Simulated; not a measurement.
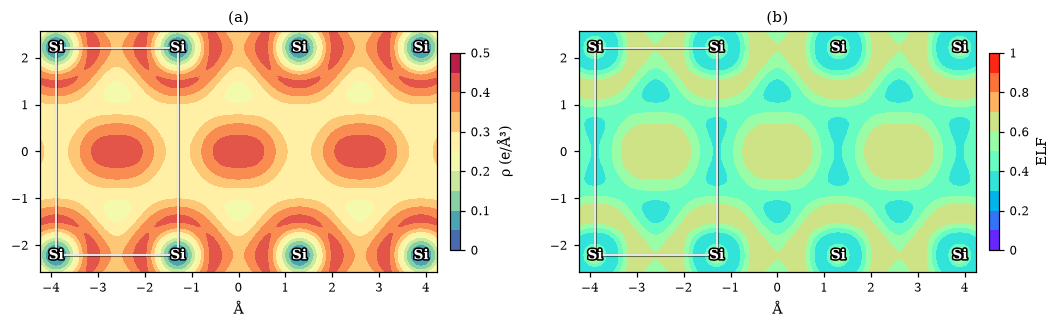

Figure. Si. (a) valence electron density; (b) electron localisation function on the (010) plane of the conventional cell.

Space group P6₃/mmc; computed pressure about 7 GPa in this cell.

These are results of an electronic-structure code, DFT, LDA, PAW with the program's default frozen-core files, scalar-relativistic; relaxation of cell and atoms, not measurements.

In a PAW calculation such maps are meaningful between the atoms, not at the nuclei.

Input

```
crystal:
  lattice:
    - [2.64826591568, 0.0, 0.0]
    - [-1.32413295784, 2.29346555896, 0.0]
    - [0.0, 0.0, 4.55200530216]
  atoms:
    - { symbol: Si, position: [0.333333333333, 0.666666666667, 0.25] }
    - { symbol: Si, position: [0.666666666667, 0.333333333333, 0.75] }
kpoints:
  mp_grid: { grid: [22, 22, 12] }
scf:
  occupations: { method: fermi_dirac, width: 0.05 }
hamiltonian:
  xc: lda
  pseudopotentials: { kind: paw }
relax:
  f_tol: 0.002
  max_steps: 80
  cell: { p_target: 7 }
output:
  forces: true
  stress: true
  write_density: true
  write_potential: true
  elf: true
  volumetric_format: npy
```

Command:

```sh
dft run input.yaml --threads 1 --pin off --max-ram 3072MiB --backend cpu --events-out ev --progress --plain --runs-dir out
```

Below, planes, directions and counts refer to the conventional cell (a = 2.60 Å, b = 2.60 Å, c = 4.43 Å, α = 90.00°, β = 90.00°, γ = 120.00°).

The fields are those of the run's last geometry, not of the input's.

Q: What does the map show?

A:
- The section cuts through Si sites.
- Atoms just off the plane (Si, 0.7 Å away) can leave unmarked features too.
- Si–Si (2.60 Å): ρ at the midpoint is about 0.34 e/Å³; the ELF peaks at about 0.70 between the atoms.
- Between the atoms the lowest density in this plane is 0.23 e/Å³.

Q: Does the calculation make it a metal, or give it a gap?

A: It is gapless in this calculation (a metal or semimetal).

Run time: the LDA relaxation behind this (2 atoms in its input) took 24 s of wall time on one thread of Intel Xeon Platinum 8488C (Sapphire Rapids), with a peak memory of 0.43 GiB. The host was shared, and the program was a development build.
